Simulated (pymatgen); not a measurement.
# Fe₂C₉O₉ seen with X-rays and with neutrons

Fe₂C₉O₉ (space group P6₃/m, No. 176), a = 6.450 Å and c = 15.980 Å. Both patterns were computed from this one structure by kinematic theory, for Cu Kα radiation (1.5418 Å) and neutrons of 1.909 Å (nuclear scattering alone). The axis d doesn’t depend on the wavelength, so lines of the same planes stand at the same place.

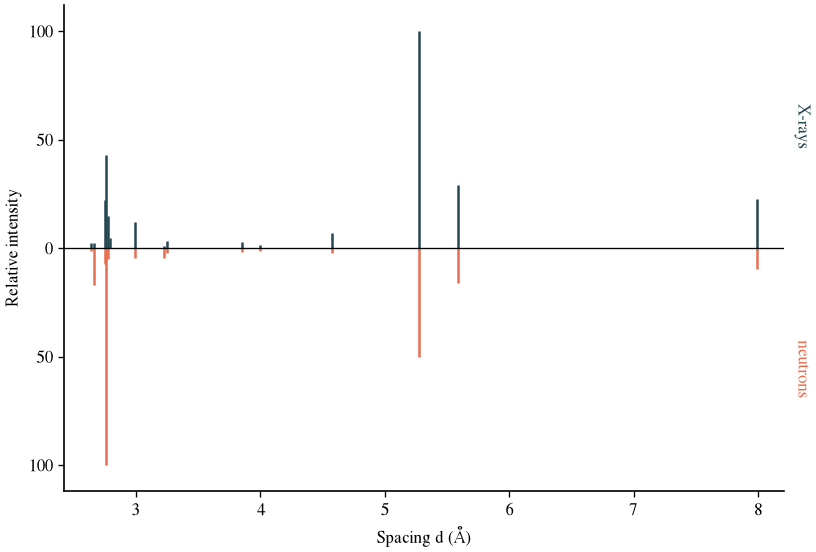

In the range that both cover, (101) (d = 5.273 Å) is the strongest line with X-rays and (113) (d = 2.759 Å) with neutrons. (113) goes from 43 % with X-rays to 100 % with neutrons. (101) goes from 100 % with X-rays to 50 % with neutrons. X-rays scatter from electrons, so Fe with 26 of them outweighs C with 6, and the atoms' scattering falls off towards small d. Neutrons scatter from nuclei, without such a fall-off, and with scattering lengths that have nothing to do with the number of electrons: 9.4 fm for Fe, 5.8 fm for O and 6.6 fm for C. Both patterns are scaled to their strongest line in the range shown; lines under about 1 % are missing.

Run times and hardware (pymatgen, Fe2C9O9), all on 1 thread of Arm Neoverse V2, shared host:

| run | wall time |
| --- | --- |
| X-ray powder pattern | 1.2 s |
| neutron powder pattern | 1.2 s |
